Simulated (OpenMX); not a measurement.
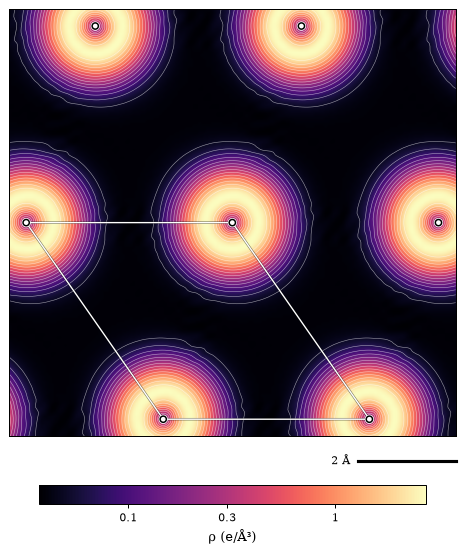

The picture shows: Sr. Valence charge density (pseudo) on the (101̄) plane of the conventional cell. Circles mark the nuclei in the plane (Sr).

Space group P-1; changed on purpose from its base cell (cell strained at random at fixed volume).

These are results of OpenMX Kohn-Sham DFT of a periodic cell, PBE, OpenMX 2013 PBE set (OpenMX 3.8.5), not measurements.

The density is the valence pseudo-density of a pseudopotential calculation; it isn't the true density close to the nuclei.

The calculation's input:

```
System.CurrrentDirectory             ./
System.Name                          Sr
DATA.PATH                            ./DFT_DATA13
level.of.stdout                      1
level.of.fileout                     1
Species.Number                       1
<Definition.of.Atomic.Species
  Sr  Sr10.0-s3p3d2f1        Sr_PBE13
Definition.of.Atomic.Species>

Atoms.Number                         1
Atoms.SpeciesAndCoordinates.Unit     FRAC
<Atoms.SpeciesAndCoordinates
    1  Sr    0.0136030000    0.0059810000   -0.0139020000   5.000  5.000
Atoms.SpeciesAndCoordinates>

Atoms.UnitVectors.Unit               Ang
<Atoms.UnitVectors
    -2.3801670000    2.4775910000    2.4246930000
     2.3779460000   -2.5185890000    2.4634700000
     2.3656120000    2.5040340000   -2.4656910000
Atoms.UnitVectors>

scf.XcType                           GGA-PBE
scf.SpinPolarization                 off
scf.ElectronicTemperature            580.226
scf.energycutoff                     260.0
scf.maxIter                          100
scf.EigenvalueSolver                 band
scf.Kgrid                            9 9 9
scf.Mixing.Type                      rmm-diisk
scf.Init.Mixing.Weight               0.05
scf.Min.Mixing.Weight                0.001
scf.Max.Mixing.Weight                0.3
scf.Mixing.History                   25
scf.Mixing.StartPulay                8
scf.criterion                        1.0e-8
scf.stress.tensor                    on
MD.Type                              nomd
```

Launched as:

```sh
openmx Sr.dat -nt 1 > Sr.std
```

Below, planes, directions and counts refer to the conventional cell (a = 4.19 Å, b = 4.21 Å, c = 4.24 Å, α = 107.66°, β = 109.04°, γ = 111.15°).

Question: What does the map show?

Answer: Atoms in the plane: Sr. Sr–Sr (4.21 Å): ρ is about 0.04 e/Å³ halfway. Sr–Sr (4.25 Å): ρ at the midpoint is about 0.04 e/Å³. Between the atoms the lowest density in this plane is 0.04 e/Å³.

Time and hardware: the PBE single point behind this took 58 s on one thread of AMD EPYC 9R45 (Zen 5). The host was shared with other jobs, which can slow a run.
